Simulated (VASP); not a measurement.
# Gap, carriers and strain in ZnO, part 2 of 10

Aim: the gap of ZnO, the masses at its band edges and their response to strain. The start is a cell from a database of measured crystal structures.

VASP 6.6.1, plane waves and PAW; the level of theory is named at each step.

So far, least gap on mesh and path (eV): step 3 (bands on a dense mesh) 0.787.

## (4) Effective masses

Level of this step: PBE; plane waves and PAW (Zn, O) (VASP).

Masses follow from the curvature at each edge; two step lengths test the parabola and the numerical noise.

File INCAR:

```
SYSTEM = ZnO
PREC = Accurate
ENCUT = 520
EDIFF = 1E-08
NELM = 100
ISMEAR = 0
SIGMA = 0.02
LREAL = .FALSE.
ALGO = Normal
GGA = PE
NBANDS = 24
LORBIT = 11
LWAVE = .FALSE.
LCHARG = .FALSE.
KPAR = 4
```

File POSCAR:

```
ZnO
1.0
    3.2493080000      0.0000000000      0.0000000000
   -1.6246540000      2.8139830000      0.0000000000
    0.0000000000      0.0000000000      5.2057090000
Zn O
2 2
Direct
    0.3333330000      0.6666670000      0.4989739082
    0.6666670000      0.3333330000      0.9989739082
    0.6666670000      0.3333330000      0.3800360918
    0.3333330000      0.6666670000      0.8800360918
```

File KPOINTS:

```
Automatic mesh
0
Gamma
10 10 6
0 0 0
```

File KPOINTS_OPT:

```
points round the band edges
26
Reciprocal
  0.0000000000   0.0000000000   0.0000000000 1
  0.0000000000   0.0000000000   0.0000000000 1
 -0.0041371474   0.0020685737   0.0000000000 1
  0.0041371474  -0.0020685737   0.0000000000 1
  0.0000000000  -0.0035828744   0.0000000000 1
  0.0000000000   0.0035828744   0.0000000000 1
  0.0000000000   0.0000000000  -0.0066281146 1
  0.0000000000   0.0000000000   0.0066281146 1
 -0.0155143029   0.0077571514   0.0000000000 1
  0.0155143029  -0.0077571514   0.0000000000 1
  0.0000000000  -0.0134357791   0.0000000000 1
  0.0000000000   0.0134357791   0.0000000000 1
  0.0000000000   0.0000000000  -0.0248554296 1
  0.0000000000   0.0000000000   0.0248554296 1
 -0.0041371474   0.0020685737   0.0000000000 1
  0.0041371474  -0.0020685737   0.0000000000 1
  0.0000000000  -0.0035828744   0.0000000000 1
  0.0000000000   0.0035828744   0.0000000000 1
  0.0000000000   0.0000000000  -0.0066281146 1
  0.0000000000   0.0000000000   0.0066281146 1
 -0.0155143029   0.0077571514   0.0000000000 1
  0.0155143029  -0.0077571514   0.0000000000 1
  0.0000000000  -0.0134357791   0.0000000000 1
  0.0000000000   0.0134357791   0.0000000000 1
  0.0000000000   0.0000000000  -0.0248554296 1
  0.0000000000   0.0000000000   0.0248554296 1
```

Potentials, in the order of the species: Zn and O (PBE family, release 64).

Command:

```sh
> mpirun -np 4 vasp_std
```

The log of the run:

```text
[... set-up lines as in an earlier step ...]
 entering main loop
       N       E                     dE             d eps       ncg     rms          rms(c)
DAV:   1     0.284345233750E+03    0.28435E+03   -0.18779E+04  2736   0.219E+03
DAV:   2     0.714203919296E+01   -0.27720E+03   -0.26330E+03  2928   0.422E+02
DAV:   3    -0.206363248811E+02   -0.27778E+02   -0.27563E+02  3128   0.140E+02
DAV:   4    -0.210620420590E+02   -0.42572E+00   -0.42557E+00  3008   0.183E+01
DAV:   5    -0.210646511551E+02   -0.26091E-02   -0.26091E-02  3168   0.138E+00    0.147E+01
DAV:   6    -0.176677914870E+02    0.33969E+01   -0.89617E+00  4536   0.667E+01    0.905E+00
DAV:   7    -0.178533387694E+02   -0.18555E+00   -0.27539E+00  2776   0.182E+01    0.537E+00
DAV:   8    -0.178685924293E+02   -0.15254E-01   -0.61252E-01  4040   0.795E+00    0.167E+00
DAV:   9    -0.178155564384E+02    0.53036E-01   -0.12890E-01  4088   0.677E+00    0.313E-01
DAV:  10    -0.178186250215E+02   -0.30686E-02   -0.44876E-02  2752   0.148E+00    0.145E-01
DAV:  11    -0.178186201138E+02    0.49077E-05   -0.96879E-04  3616   0.338E-01    0.295E-02
DAV:  12    -0.178186752544E+02   -0.55141E-04   -0.77038E-05  3144   0.102E-01    0.301E-02
DAV:  13    -0.178186714802E+02    0.37742E-05   -0.19813E-05  3504   0.903E-02    0.111E-02
DAV:  14    -0.178186704527E+02    0.10275E-05   -0.86749E-06  3208   0.364E-02    0.410E-03
DAV:  15    -0.178186699623E+02    0.49033E-06   -0.13229E-06  3544   0.110E-02    0.110E-03
DAV:  16    -0.178186699089E+02    0.53396E-07   -0.13637E-07  2880   0.323E-03    0.988E-04
DAV:  17    -0.178186698915E+02    0.17467E-07   -0.32517E-08  2304   0.212E-03    0.207E-04
DAV:  18    -0.178186698960E+02   -0.44929E-08   -0.52007E-09  1464   0.674E-04
   1 F= -.17818670E+02 E0= -.17818670E+02  d E =-.755271E-29
 Start KPOINTS_OPT (optional k-point list driver)
k-point batch [1-26\26]
       N       E                     dE             ncg
DAV:   1     0.549087668095E+04    0.23224E+04     1248
DAV:   2    -0.143289423140E+04   -0.69238E+04     1400
DAV:   3    -0.203803250462E+04   -0.60514E+03     1440
DAV:   4    -0.204644844344E+04   -0.84159E+01     1624
DAV:   5    -0.204649755631E+04   -0.49113E-01     1328
DAV:   6    -0.204649822128E+04   -0.66497E-03     1616
DAV:   7    -0.204649823307E+04   -0.11792E-04     1352
DAV:   8    -0.204649823331E+04   -0.23858E-06     1616
DAV:   9    -0.204649823331E+04   -0.70302E-08      880
```

Elapsed: 17 s, on 4 MPI ranks of Intel Xeon Platinum 8259CL at 2.50GHz (Skylake/Cascade Lake), shared host; peak memory 0.89 GiB; 65 s of CPU time.

OUTCAR, selected parts (step 4):

```text
 Found     56 irreducible k-points:

   NELECT =      36.0000    total number of electrons

 E-fermi :   1.3561

 k-point     2 :       0.1000    0.0000    0.0000
  band No.  band energies     occupation
    ...
     14       0.0479      2.00000
     15       0.2762      2.00000
     16       0.5945      2.00000
     17       1.0534      2.00000
     18       1.1325      2.00000
     19       2.7352      0.00000
     20       6.8141      0.00000
     21       9.4483      0.00000
     22      13.0458      0.00000
     23      14.1469      0.00000
    ...

 k-point     3 :       0.2000    0.0000    0.0000
  band No.  band energies     occupation
    ...
     14      -0.8132      2.00000
     15      -0.1520      2.00000
     16      -0.0757      2.00000
     17       0.8507      2.00000
     18       0.9333      2.00000
     19       3.8637      0.00000
     20       7.7490      0.00000
     21       9.4137      0.00000
     22      11.4984      0.00000
     23      13.3408      0.00000
    ...

  Total        1.7240333      1.7240330      1.9275384      0.0000000      0.0000000      0.0000000
  in kB       58.0315262     58.0315149     64.8815743      0.0000000      0.0000000      0.0000000
  external PRESSURE =      60.3148718 kB  Pullay stress =       0.0000000 kB

 POSITION                                       TOTAL-FORCE (eV/Angst)
 -----------------------------------------------------------------------------------
     -0.00000      1.87599      2.59751         0.000000     -0.000000      0.000707
      1.62466      0.93799      5.20037         0.000000      0.000000      0.000707
      1.62466      0.93799      1.97836         0.000000     -0.000000     -0.000707
     -0.00000      1.87599      4.58121        -0.000000      0.000000     -0.000707
 -----------------------------------------------------------------------------------
    total drift:                                0.000413     -0.000238     -0.002633

  FREE ENERGIE OF THE ION-ELECTRON SYSTEM (eV)
  ---------------------------------------------------
  free  energy   TOTEN  =       -17.8186698960 eV

  energy  without entropy=      -17.8186698960  energy(sigma->0) =      -17.81866990

[... 12 parts as in an earlier step ...]

[... 3 further parts left out ...]
```

Numbers from this step:

```
SCF cycles           : 18
bands                : 24
irreducible k-points : 56
Fermi energy         : 1.356 eV
pressure             : 6.031 GPa
```

Central differences; holes have negative curvature. Effective masses along the Cartesian axes:

```tsv
edge	band from the gap	direction	step (Å⁻¹)	mass (electron masses)
VBM	-1	x	0.008	-2.551
VBM	-2	x	0.008	-0.1578
VBM	-1	y	0.008	-2.543
VBM	-2	y	0.008	-0.1578
VBM	-1	z	0.008	-2.911
VBM	-2	z	0.008	-2.911
VBM	-1	x	0.03	-2.56
VBM	-2	x	0.03	-0.1626
VBM	-1	y	0.03	-2.565
VBM	-2	y	0.03	-0.1626
VBM	-1	z	0.03	-2.915
VBM	-2	z	0.03	-2.915
CBM	1	x	0.008	0.142
CBM	1	y	0.008	0.142
CBM	1	z	0.008	0.1452
CBM	1	x	0.03	0.1453
CBM	1	y	0.03	0.1453
CBM	1	z	0.03	0.148
```

At 6.0 GPa the cell is away from the equilibrium volume of this level: left free, it would expand.

## (5) Bands with spin-orbit coupling

This step: PBE, spin-orbit coupling; plane waves and PAW (Zn, O) (VASP 6.6.1).

Spin-orbit coupling can split and shift the band edges, more so for heavy elements, so the bands are solved again with spinors.

File INCAR:

```
SYSTEM = ZnO
PREC = Accurate
ENCUT = 520
EDIFF = 1E-06
NELM = 100
ISMEAR = 0
SIGMA = 0.02
LREAL = .FALSE.
ALGO = Normal
GGA = PE
LNONCOLLINEAR = .TRUE.
MAGMOM = 0 0 0 0 0 0 0 0 0 0 0 0
NBANDS = 48
GGA_COMPAT = .FALSE.
LASPH = .TRUE.
LSORBIT = .TRUE.
LORBIT = 11
LWAVE = .FALSE.
LCHARG = .FALSE.
KPAR = 4
ISIF = 2
```

POSCAR is that of step 4.

KPOINTS is that of step 4.

File KPOINTS_OPT:

```
Line mode
16
Line-mode
Reciprocal
  0.00000000   0.00000000   0.00000000 GAMMA
  0.50000000   0.00000000   0.00000000 M

  0.50000000   0.00000000   0.00000000 M
  0.33333333   0.33333333   0.00000000 K

  0.33333333   0.33333333   0.00000000 K
  0.00000000   0.00000000   0.00000000 GAMMA

  0.00000000   0.00000000   0.00000000 GAMMA
  0.00000000   0.00000000   0.50000000 A

  0.00000000   0.00000000   0.50000000 A
  0.50000000   0.00000000   0.50000000 L

  0.50000000   0.00000000   0.50000000 L
  0.33333333   0.33333333   0.50000000 H

  0.33333333   0.33333333   0.50000000 H
  0.00000000   0.00000000   0.50000000 A

  0.50000000   0.00000000   0.50000000 L
  0.50000000   0.00000000   0.00000000 M

  0.33333333   0.33333333   0.00000000 K
  0.33333333   0.33333333   0.50000000 H
```

Command:

```sh
> mpirun -np 4 vasp_ncl
```

The log of the run:

```text
[... set-up lines as in an earlier step ...]
 entering main loop
       N       E                     dE             d eps       ncg     rms          rms(c)
DAV:   1     0.384604040361E+03    0.38460E+03   -0.17100E+04  8120   0.219E+03
DAV:   2     0.401661572946E+02   -0.34444E+03   -0.32173E+03  8128   0.528E+02
DAV:   3    -0.182748600165E+02   -0.58441E+02   -0.57094E+02  8944   0.195E+02
DAV:   4    -0.210505097021E+02   -0.27756E+01   -0.27620E+01  9160   0.455E+01
DAV:   5    -0.210719021729E+02   -0.21392E-01   -0.21390E-01  8520   0.424E+00    0.147E+01
DAV:   6    -0.176253433614E+02    0.34466E+01   -0.79506E+00 12832   0.670E+01    0.894E+00
DAV:   7    -0.178732085692E+02   -0.24787E+00   -0.32862E+00  8208   0.188E+01    0.543E+00
DAV:   8    -0.179009027755E+02   -0.27694E-01   -0.70979E-01 11336   0.102E+01    0.190E+00
DAV:   9    -0.178263473554E+02    0.74555E-01   -0.17063E-01 11624   0.891E+00    0.370E-01
DAV:  10    -0.178306994811E+02   -0.43521E-02   -0.61864E-02  8360   0.185E+00    0.124E-01
DAV:  11    -0.178308634789E+02   -0.16400E-03   -0.39702E-04  9168   0.171E-01    0.885E-02
DAV:  12    -0.178308863550E+02   -0.22876E-04   -0.25514E-04  8752   0.152E-01    0.164E-02
DAV:  13    -0.178309018651E+02   -0.15510E-04   -0.29407E-05 10456   0.109E-01    0.139E-02
DAV:  14    -0.178309043650E+02   -0.24999E-05   -0.91581E-06  9032   0.586E-02    0.126E-02
DAV:  15    -0.178309019783E+02    0.23867E-05   -0.32931E-06  9048   0.228E-02    0.334E-03
DAV:  16    -0.178309018042E+02    0.17411E-06   -0.19698E-06  7624   0.117E-02
   1 F= -.17830902E+02 E0= -.17830902E+02  d E =-.176283E-12  mag=     0.0000    -0.0000     0.0000
 Start KPOINTS_OPT (optional k-point list driver)
k-point batch [1-84\144]
       N       E                     dE             ncg
DAV:   1     0.201844031894E+05   -0.42295E+05     8104
DAV:   2    -0.787236681660E+04   -0.28057E+05     8168
DAV:   3    -0.123039460944E+05   -0.44316E+04     9008
DAV:   4    -0.125002143488E+05   -0.19627E+03     9400
DAV:   5    -0.125017655125E+05   -0.15512E+01     8528
DAV:   6    -0.125017809831E+05   -0.15471E-01     9352
DAV:   7    -0.125017812184E+05   -0.23521E-03     8600
DAV:   8    -0.125017812226E+05   -0.42949E-05     7120
DAV:   9    -0.125017812228E+05   -0.17036E-06     5440
k-point batch [85-144\144]
       N       E                     dE             ncg
DAV:   1     0.331768231312E+05   -0.63260E+05     5808
DAV:   2     0.133623847685E+05   -0.19814E+05     5776
DAV:   3     0.101629532077E+05   -0.31994E+04     6456
DAV:   4     0.100210441002E+05   -0.14191E+03     6464
DAV:   5     0.100198670473E+05   -0.11771E+01     5912
DAV:   6     0.100198561670E+05   -0.10880E-01     6440
DAV:   7     0.100198560203E+05   -0.14668E-03     6088
DAV:   8     0.100198560181E+05   -0.22000E-05     4688
DAV:   9     0.100198560180E+05   -0.97698E-07     3592
```

The job ended after 2.5 min (4 MPI ranks; peak memory 2.4 GiB).

From OUTCAR (step 5):

```text
   k-points           NKPTS =     84   k-points in BZ     NKDIM =     84   number of bands    NBANDS=     48

   NELECT =      36.0000    total number of electrons

 E-fermi :   1.3092

 k-point     1 :       0.0000    0.0000    0.0000
  band No.  band energies     occupation
    ...
     32       1.1166      1.00000
     33       1.1902      1.00000
     34       1.1902      1.00000
     35       1.2232      1.00000
     36       1.2232      1.00000
     37       1.9928      0.00000
     38       1.9928      0.00000
     39       6.4000      0.00000
     40       6.4000      0.00000
     41       9.4553      0.00000
    ...

  Total        1.7022115      1.7022112      1.9087443      0.0000000      0.0000000      0.0000000
  in kB       57.2969989     57.2969877     64.2489593      0.0000000      0.0000000      0.0000000
  external PRESSURE =      59.6143153 kB  Pullay stress =       0.0000000 kB

 POSITION                                       TOTAL-FORCE (eV/Angst)
 -----------------------------------------------------------------------------------
     -0.00000      1.87599      2.59751         0.000000      0.000000      0.000052
      1.62466      0.93799      5.20037        -0.000000     -0.000000      0.000052
      1.62466      0.93799      1.97836        -0.000000     -0.000000     -0.000052
     -0.00000      1.87599      4.58121         0.000000      0.000000     -0.000052
 -----------------------------------------------------------------------------------
    total drift:                                0.000412     -0.000238     -0.002557

  FREE ENERGIE OF THE ION-ELECTRON SYSTEM (eV)
  ---------------------------------------------------
  free  energy   TOTEN  =       -17.8309018042 eV

  energy  without entropy=      -17.8309018042  energy(sigma->0) =      -17.83090180

 Spin-Orbit-Coupling matrix elements
 Ion:    1  E_soc:     -0.0076889
 Ion:    2  E_soc:     -0.0076889
 Ion:    3  E_soc:     -0.0002420
 Ion:    4  E_soc:     -0.0002420

 magnetization (x)
# of ion       s       p       d       tot
------------------------------------------
    1        0.000  -0.000  -0.000  -0.000
    2        0.000  -0.000   0.000   0.000
    3       -0.000  -0.000   0.000  -0.000
    4        0.000  -0.000   0.000  -0.000
--------------------------------------------------
tot          0.000  -0.000   0.000  -0.000

 magnetization (y)
# of ion       s       p       d       tot
------------------------------------------
    1        0.000   0.000   0.000   0.000
    2        0.000   0.000  -0.000  -0.000
    3        0.000   0.000   0.000   0.000
    4        0.000   0.000   0.000   0.000
--------------------------------------------------
tot          0.000   0.000  -0.000   0.000

 magnetization (z)
# of ion       s       p       d       tot
------------------------------------------
    1        0.000   0.000   0.000   0.000
    2        0.000   0.000   0.000   0.000
    3        0.000   0.000   0.000   0.000
    4        0.000   0.000   0.000   0.000
--------------------------------------------------
tot          0.000   0.000   0.000   0.000

[... 7 parts as in an earlier step ...]

[... 9 further parts left out ...]
```

LASPH is switched on together with spin-orbit coupling, so the change from the scalar run holds both.

Numbers from this step:

```yaml
scf_cycles: 16
bands: 48
irreducible_k_points: 84
free_energy_toten: -17.83 eV
fermi_energy: 1.309 eV
pressure: 5.961 GPa
least_gap_on_mesh_and_path: 0.7696 eV
least_direct_gap_on_mesh_and_path: 0.7696 eV
```

The spin moment in the PAW sphere vanishes on all atoms.

On-site spin-orbit energy by atom:

```tsv
atom	on-site spin-orbit energy (eV)
Zn1	-0.0077
Zn2	-0.0077
O3	-0.0002
O4	-0.0002
```

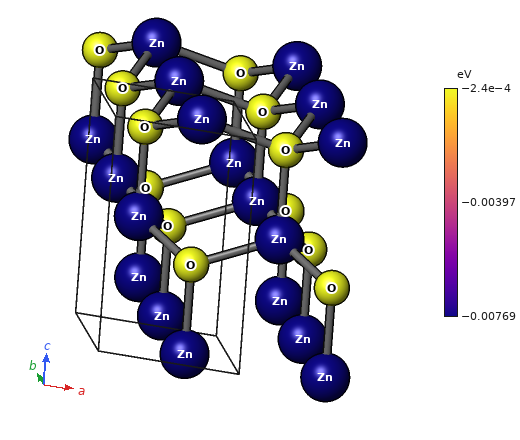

Atoms coloured by on-site spin-orbit energy. 2×3×1 cells are drawn. Some periodic images of atoms are drawn too.

Electronic bands along the path, in eV, zero at the valence-band top; v1 is the highest filled band, c1 the lowest empty one:

```tsv
point	v4	v3	v2	v1	c1	c2	c3	c4
Γ	-0.03	-0.03	0.00	0.00	0.77	0.77	5.18	5.18
M	-1.29	-1.29	-0.87	-0.87	5.75	5.75	6.84	6.84
K	-1.94	-1.87	-1.76	-1.76	7.65	7.65	7.67	7.67
Γ	-0.03	-0.03	0.00	0.00	0.77	0.77	5.18	5.18
A	-0.39	-0.39	-0.39	-0.39	3.44	3.44	3.44	3.44
L	-1.36	-1.36	-1.36	-1.36	5.70	5.70	5.70	5.70
H	-1.25	-1.25	-1.23	-1.23	7.96	7.96	7.98	7.98
A	-0.39	-0.39	-0.39	-0.39	3.44	3.44	3.44	3.44
jump to L	-1.36	-1.36	-1.36	-1.36	5.70	5.70	5.70	5.70
M	-1.29	-1.29	-0.87	-0.87	5.75	5.75	6.84	6.84
jump to K	-1.94	-1.87	-1.76	-1.76	7.65	7.65	7.67	7.67
H	-1.25	-1.25	-1.23	-1.23	7.96	7.96	7.98	7.98
```

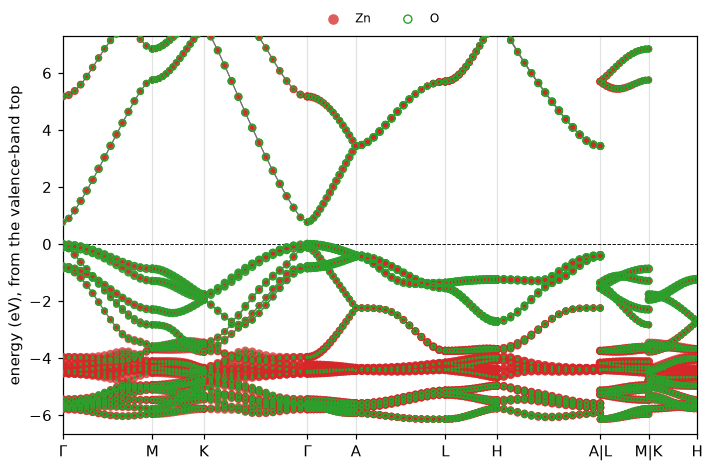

Electronic bands along the path; dots are coloured as in the legend, and their area grows with the weight.

[end of part 2 of 10]

[Lines on the potential files, build, host, timing and source positions are cut from VASP's logs without a mark.]

[Logs are printed without paths, hosts, clocks, repeated set-up lines and the standing remarks that a program may print on its own settings, such as how far it seeks lower states.]

[Hosts, paths, dates, database ids (printed as entryN), source tags and the programs' standing remarks are cut or masked in the printed files.]

[In band tables of VASP the shares of atoms and orbitals are scaled to a sum of 1 inside the atoms' spheres.]
